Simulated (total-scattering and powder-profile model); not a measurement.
# How far must one measure? G(r) of ZnS and the range of Q

ZnS (space group R3m, No. 160), with a = 3.806 Å and c = 28.056 Å (computed by DFT). G(r) was computed from the structure for neutrons, with the data cut at Q = 16 and 40 Å⁻¹.

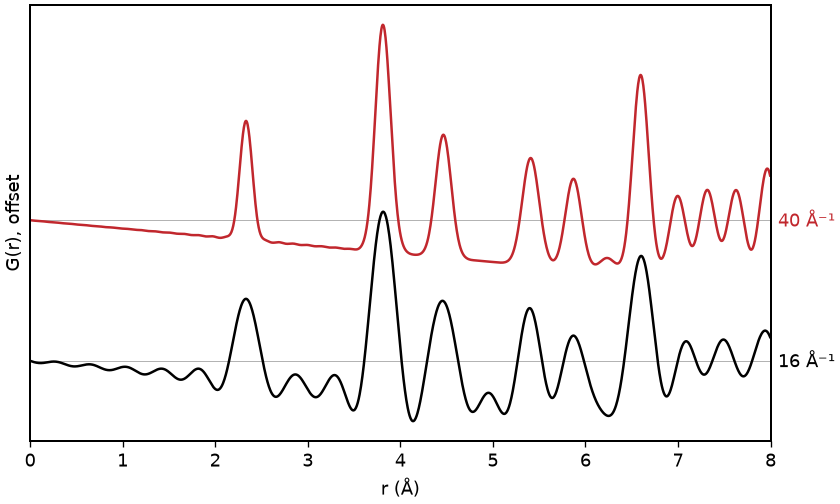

Two distances can be told apart only if they differ by about π/Q_max, which is 0.20 Å at 16 Å⁻¹ and 0.08 Å at 40 Å⁻¹. Thermal motion sets another limit: the pairs at the first distance alone give a peak about 0.16 Å wide, however far the data go. The cut also leaves ripples around every peak, with a period of about 2π/Q_max, 0.39 Å in the lowest curve. They are no distances, though they look like small peaks. ZnS normally takes another structure (F4̄3m).
